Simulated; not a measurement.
**Geometry relaxation, with input and output: CH2I2 (part 1 of 2)**

- system: CH2I2 (Fmm2, 5 atoms in the cell)
- method: DFT, PBE, plane-wave PAW, default files, scalar-relativistic, no spin polarisation

The structure derives from an entry of the Crystallography Open Database. It belongs to a series of runs on one base structure; here: ions relaxed at fixed cell.

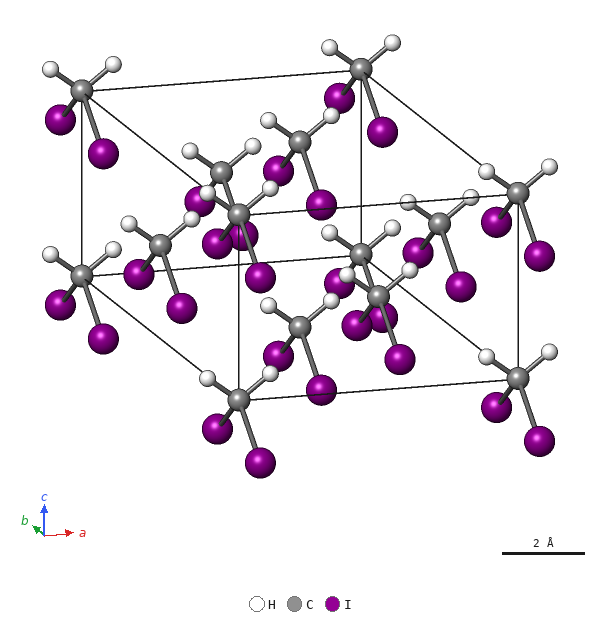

*The starting structure (ball-and-stick view of the cell 4 times as large as that of the calculation, set on its symmetry axes, seen slightly off an axis).*

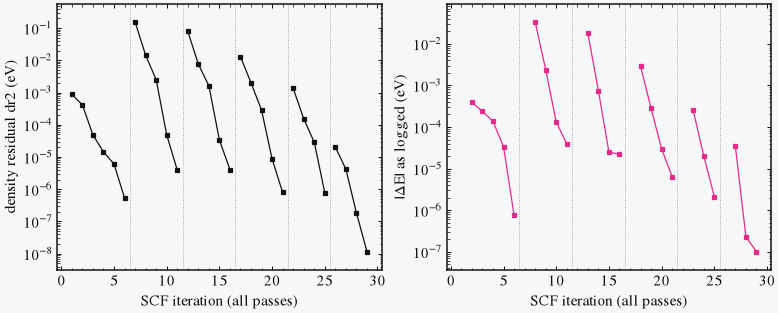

*Convergence of the self-consistent field: density residual dr2 and size of the energy change against the SCF iteration. The dotted lines part the SCF passes of the relaxation: geometry steps, rejected trials and re-solves on a re-selected basis.*

The 6 passes take 4 to 6 iterations each, 29 in all.

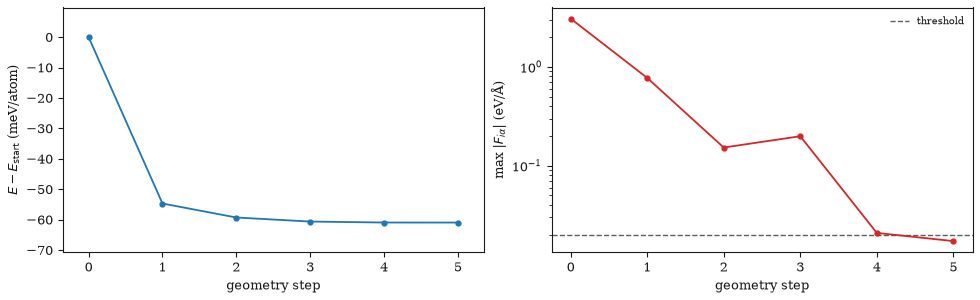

*Progress of the relaxation, step by step (the first geometry is step 0 here and step 1 in the log).*

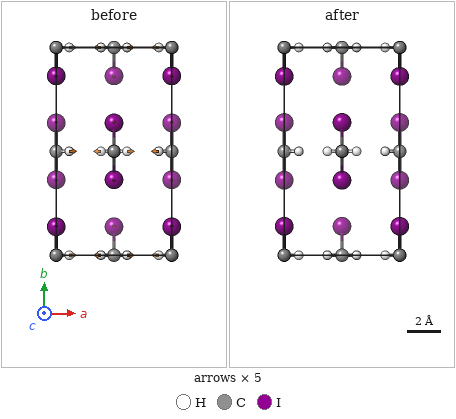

*Before (left) and after (right) the relaxation, at one scale (ball-and-stick view of the cell 4 times as large as that of the calculation, set on its symmetry axes, along the c axis). The orange arrows give the displacements, magnified 5 times.*

The largest moves, 0.10 Å, are those of H1 and H2. By element the largest moves are H 0.10 Å, I 0.03 Å, C 0.01 Å. The lattice vectors keep their values. Among the contacts that change: H1–C3 1.010 → 1.092 Å, C3–I4 2.117 → 2.152 Å. Among the angles that change: H1–C3–H2 106.1° → 112.5°. The space group stays Fmm2 (No. 42). The energy falls by 60.9 meV per atom in 5 geometry steps. The largest force component goes from 3.1 to 0.017 eV/Å. (Atoms are counted from 1 in the order of the input.)

The input that produced these results follows, with the program's output.

## Input file
```yaml
crystal:
  lattice:
    - [0.0, 6.456, 2.3465]
    - [3.59095, 0.0, 2.3465]
    - [3.59095, 6.456, 0.0]
  atoms:
    - { symbol: H, position: [0.75379, 0.97861, 0.24621] }
    - { symbol: H, position: [0.97861, 0.75379, 0.02139] }
    - { symbol: C, position: [0.99552, 0.99552, 0.00448] }
    - { symbol: I, position: [0.38086, 0.10724, 0.89276] }
    - { symbol: I, position: [0.10724, 0.38086, 0.61914] }
kpoints:
  mp_grid: { grid: [8, 8, 8] }
scf:
  occupations: { method: fermi_dirac, width: 0.05 }
hamiltonian:
  xc: pbe
  pseudopotentials: { kind: paw }
output:
  forces: true
  stress: true
  populations: true
  efg:
    quadrupole_moments_barn: { H: 0.00285783, I: -0.68822 }
    contact_densities: true
relax:
  f_tol: 0.02
  max_steps: 60
```

Launch command:
```bash
dft run input.yaml --threads 1 --pin off --max-ram 3072MiB --backend cpu --events-out ev --progress --plain --runs-dir out
```

## The program's output
```
Warning: output.stress: scf.convergence.dr2_threshold = 1e-7 eV (the SCF's general default) is looser than the 5e-10 eV advised for a printed stress (1e-10 eV for each atom of the cell: 5). What an SCF threshold leaves in a stress goes as its square root, and in the free energy as the threshold itself, and one threshold admits the most on a small cell: of the crystals measured, under no hybrid functional and no lock of the moments, on runs that ended without the residual-converged pass, on stresses that held no estimate of that error, the worst erred by over 100 MPa in a component at 1e-7 eV an atom and by under 5 at 1e-10. Every solve of this run answers to scf.convergence.dr2_threshold, and the tensor of one is reported: a single SCF on the reported geometry and on this run's grids (its basis.xc_grid and basis.ecutrho_ratio typed), with scf.convergence.dr2_threshold at 5e-10 eV or tighter, prints it and tightens no other solve. Else set scf.convergence.dr2_threshold to 5e-10 eV or tighter. The threshold is an SCF's pass mark: one that does not reach it within its budget of iterations ends unconverged, or closes short of it on a stop that the run arms, and scf.convergence.dr2_threshold's page says what that costs each kind of run
I: output.efg is read without spin–orbit coupling, which moves field gradients at and beside such atoms by some per cent and up to a factor of two; PAW files take it under magnetization.noncollinear and magnetization.spin_orbit
Engine: dft, aarch64-unknown-linux-gnu
Pseudopotentials: kind: paw
Pseudopotential: H, paw, valence charge 1, recommended cutoff 420 eV (normal), H.paw
Pseudopotential: C, paw, valence charge 4, recommended cutoff 420 eV (normal), C.paw
Pseudopotential: I, paw, valence charge 17, recommended cutoff 420 eV (normal), I.paw
Functional definition: PBE
  parameter kappa = 0.804
  parameter beta = 0.06672455060314922
  exchange = pbe_x(kappa = kappa, mu = beta*pi^2/3)
  correlation = pbe_c(beta = beta)
Crystal: 5 atoms, lattice volume = 108.799 Å³
Basis set: ecut = 420 eV, 2127 PW (Γ), exchange–correlation on 96×60×100 points (8 copies of the dense FFT grid, shifted against one another)
Bands: 25, of which v1, the nominal top of the filled ones, is band 20 counted from 1 (19 counted from 0)
Symmetry: 4 space group operations
Space group: Fmm2 (ITA 42), of the structure as read, at distance tolerance 4.8e-5 Å
k-points: 95 of 512 (time reversal used)
Non-local potential: H, projectors of the file, l = 0: 2, l = 1: 1
Non-local potential: C, projectors of the file, l = 0: 2, l = 1: 2, l = 2: 1
Non-local potential: I, projectors of the file, l = 0: 2, l = 1: 2, l = 2: 2, l = 3: 2
PAW form: soft (Blöchl's): semilocal exchange-correlation on the pseudo side does not see the compensation charge
PAW one-centre angular grid: H, 110 points (default); XC on 64 Gauss nodes
PAW one-centre angular grid: C, 110 points (default); XC on 64 Gauss nodes
PAW one-centre angular grid: I, 590 points (default); XC on 64 Gauss nodes
Initial density: superposition of atomic densities (neutral atoms: chi_scale 0, normalization atom), corrected by the library's trained network
Initial wavefunctions: pseudopotential atomic-orbital guess
Functional: x = pbe(κ = 0.804, μ = 0.2195149727645171), c = pbe(β = 0.06672455060314922)
SCF iter   1: F=—  HF=-15307.726890 eV  |F-HF|=—  |Δ(HF+E_count)|=         —  Δρ=1.14e-3  dr2=8.76e-4  ethr=1.77e-3  ⟨swp⟩=7.5  Hψ=12700  notcnv=0
preconditioner: auto → Resta (q_TF=auto, 2.309 Å⁻¹)  ε∞=3.0  [insulator: Δε(μ)=2.822 eV  Ē_g=11.227 eV  σ=0.050 eV  W_gap=1.00  n_scr=26 (ndim 8)  ℏωp=15.9 eV  f_vac=0.067  D(μ)=0.00/eV (n_scr^D=0)  ε∞_Penn≈3.0]
SCF iter   2: F=—  HF=-15307.727280 eV  |F-HF|=—  |Δ(HF+E_count)|=   3.90e-4  Δρ=6.89e-4  dr2=4.12e-4  ethr=2.19e-6  ⟨swp⟩=2.0  Hψ=5046  notcnv=0  defer=5
SCF iter   3: F=—  HF=-15307.727517 eV  |F-HF|=—  |Δ(HF+E_count)|=   2.37e-4  Δρ=3.27e-4  dr2=4.82e-5  ethr=1.03e-6  ⟨swp⟩=2.0  Hψ=3046  notcnv=0  defer=5
SCF iter   4: F=—  HF=-15307.727655 eV  |F-HF|=—  |Δ(HF+E_count)|=   1.37e-4  Δρ=1.51e-4  dr2=1.44e-5  ethr=1.20e-7  ⟨swp⟩=2.0  Hψ=3261  notcnv=0  defer=5
iter 5 did not close the SCF: its close was put off for the readings that it lacked (scf_convergence_deferred on its scf_iter line)
SCF iter   5: F=-15307.727685 eV  HF=-15307.727688 eV  |F-HF|=2.89e-6  |Δ(HF+E_count)|=   3.32e-5  Δρ=5.72e-5  dr2=6.03e-6  ethr=3.61e-8  ⟨swp⟩=2.0  Hψ=3231  notcnv=0  defer=5
SCF iter   6: F=-15307.727688 eV  HF=-15307.727689 eV  |F-HF|=3.96e-7  |Δ(HF+E_count)|=   7.49e-7  Δρ=1.61e-5  dr2=5.34e-7  ethr=1.51e-8  ⟨swp⟩=3.1  Hψ=8362  notcnv=0
SCF 1 converged in 6 iterations: F = -15307.727688 eV  dr2 = 5.34e-7
  greatest PAW one-centre occupation: 0.999 electrons in one spin orbital (limit 2), on the I atom at site 4 (counted from 0), in its partial waves of l = 2
relax step   1: F+E_penalty+E_count = -15307.72768818 eV  Δ(F+E_penalty+E_count) = +0.000e0 eV  max|allowed force component| = 3.082e0 eV/Å  Δτ_max = 0.0000 Å  (6 SCF iters, dr2 threshold 1.00e-5 eV, accepted)
Initial density: handed on by an earlier stage of this run
Initial wavefunctions: those handed on with the density
iter 1 solved again at ethr=4.03e-4 eV; its pass at ethr=3.10e-3 eV (dr2=1.61e-1 eV) is discarded
SCF iter   1: F=—  HF=-15308.037003 eV  |F-HF|=—  |Δ(HF+E_count)|=         —  Δρ=1.27e-2  dr2=1.55e-1  ethr=4.03e-4  ⟨swp⟩=1.0  Hψ=9805  notcnv=0  defer=93
preconditioner: auto → Resta (q_TF=auto, 2.309 Å⁻¹)  ε∞=3.1  [insulator: Δε(μ)=2.689 eV  Ē_g=10.971 eV  σ=0.050 eV  W_gap=1.00  n_scr=26 (ndim 8)  ℏωp=15.9 eV  f_vac=0.053  D(μ)=0.00/eV (n_scr^D=0)  ε∞_Penn≈3.1]
SCF iter   2: F=—  HF=-15308.003514 eV  |F-HF|=—  |Δ(HF+E_count)|=   3.35e-2  Δρ=4.70e-3  dr2=1.43e-2  ethr=3.87e-4  ⟨swp⟩=3.1  Hψ=3824  notcnv=0  defer=93
SCF iter   3: F=—  HF=-15308.001136 eV  |F-HF|=—  |Δ(HF+E_count)|=   2.38e-3  Δρ=2.17e-3  dr2=2.51e-3  ethr=3.58e-5  ⟨swp⟩=2.0  Hψ=3719  notcnv=0  defer=89
SCF iter   4: F=—  HF=-15308.001004 eV  |F-HF|=—  |Δ(HF+E_count)|=   1.32e-4  Δρ=2.50e-4  dr2=4.82e-5  ethr=6.27e-6  ⟨swp⟩=2.0  Hψ=2972  notcnv=0  defer=89
SCF iter   5: F=-15308.001044 eV  HF=-15308.001043 eV  |F-HF|=2.66e-7  |Δ(HF+E_count)|=   3.90e-5  Δρ=6.82e-5  dr2=3.95e-6  ethr=1.21e-7  ⟨swp⟩=5.0  Hψ=7866  notcnv=0
SCF 2 converged in 5 iterations: F = -15308.001044 eV  dr2 = 3.95e-6
relax step   2: F+E_penalty+E_count = -15308.00104375 eV  Δ(F+E_penalty+E_count) = -2.734e-1 eV  max|allowed force component| = 7.736e-1 eV/Å  Δτ_max = 0.0653 Å  (5 SCF iters, dr2 threshold 1.00e-4 eV, accepted)
iter 1 solved again at ethr=2.10e-4 eV; its pass at ethr=3.10e-3 eV (dr2=8.41e-2 eV) is discarded
SCF iter   1: F=—  HF=-15308.042662 eV  |F-HF|=—  |Δ(HF+E_count)|=         —  Δρ=8.94e-3  dr2=7.95e-2  ethr=2.10e-4  ⟨swp⟩=1.1  Hψ=10001  notcnv=0  defer=90
preconditioner: auto → Resta (q_TF=auto, 2.309 Å⁻¹)  ε∞=3.1  [insulator: Δε(μ)=2.738 eV  Ē_g=10.949 eV  σ=0.050 eV  W_gap=1.00  n_scr=26 (ndim 8)  ℏωp=15.9 eV  f_vac=0.057  D(μ)=0.00/eV (n_scr^D=0)  ε∞_Penn≈3.1]
SCF iter   2: F=—  HF=-15308.024708 eV  |F-HF|=—  |Δ(HF+E_count)|=   1.80e-2  Δρ=3.44e-3  dr2=7.65e-3  ethr=1.99e-4  ⟨swp⟩=3.0  Hψ=3725  notcnv=0  defer=91
SCF iter   3: F=—  HF=-15308.023959 eV  |F-HF|=—  |Δ(HF+E_count)|=   7.49e-4  Δρ=1.60e-3  dr2=1.62e-3  ethr=1.91e-5  ⟨swp⟩=1.0  Hψ=2554  notcnv=0  defer=93
SCF iter   4: F=—  HF=-15308.023984 eV  |F-HF|=—  |Δ(HF+E_count)|=   2.49e-5  Δρ=1.92e-4  dr2=3.38e-5  ethr=9.35e-8  ⟨swp⟩=4.3  Hψ=10550  notcnv=0
SCF iter   5: F=-15308.024010 eV  HF=-15308.024006 eV  |F-HF|=4.27e-6  |Δ(HF+E_count)|=   2.22e-5  Δρ=6.72e-5  dr2=4.07e-6  ethr=8.46e-8  ⟨swp⟩=4.7  Hψ=7609  notcnv=0
SCF 3 converged in 5 iterations: F = -15308.024010 eV  dr2 = 4.07e-6
relax step   3: F+E_penalty+E_count = -15308.02401038 eV  Δ(F+E_penalty+E_count) = -2.297e-2 eV  max|allowed force component| = 1.524e-1 eV/Å  Δτ_max = 0.0757 Å  (5 SCF iters, dr2 threshold 3.74e-5 eV, accepted)
```

Time and hardware: the run behind this (5 atoms in its input) took 96 s of wall time on one thread of Arm Neoverse V2, with a peak memory of 0.53 GiB. The host was shared, and the program was a development build.
